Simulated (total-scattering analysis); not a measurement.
# Simulated diffraction from aqueous CsCl, 3.0 mol/kg

932 atoms of aqueous CsCl, 3.0 mol/kg at 300 K were simulated by classical molecular dynamics, Joung-Cheatham ions (J. Phys. Chem. B 112, 9020 (2008)); SPC/E water (Berendsen, Grigera and Straatsma, J. Phys. Chem. 91, 6269 (1987)). The density is 1.34 g/cm³. All curves are averages over 12.5 ps.

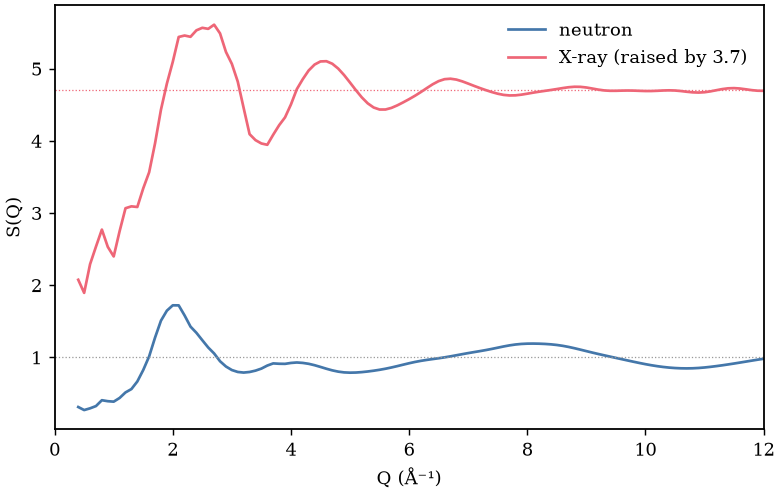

The X-ray curve is highest at Q = 2.70 Å⁻¹ (S ≈ 1.9), the neutron curve at 2.05 Å⁻¹ (S ≈ 1.7). The two differ because they weigh the pairs of atoms differently: O–O counts for 33 % with X-rays (at Q = 0, by the numbers of electrons) and 8 % with neutrons, H–H for 2 % and 45 %. For neutrons all hydrogen is taken as deuterium. A peak at 2.70 Å⁻¹, the first clear one of the X-ray curve, means a repeat length of 2π/2.70 = 2.33 Å. S(Q) may fall below zero in this (Faber–Ziman) form, because a smooth part from the difference between the atoms, ⟨f²⟩ − ⟨f⟩², is taken off first.

| pair (the largest shares) | share for X-rays at Q = 0 (%) | share for neutrons (%) |
| --- | --- | --- |
| H–H | 2.1 | 44.7 |
| O–H | 16.7 | 38.9 |
| O–O | 33.4 | 8.5 |
| Cs–O | 24.5 | 0.8 |
| Cl–O | 7.6 | 1.5 |
| Cs–H | 6.1 | 1.9 |

Measured cost: 85 s on 1 thread of Arm Neoverse V1, shared host (LAMMPS, dynamics of 21800 steps in all, Cs4H150Cl4O75, 932 atoms).
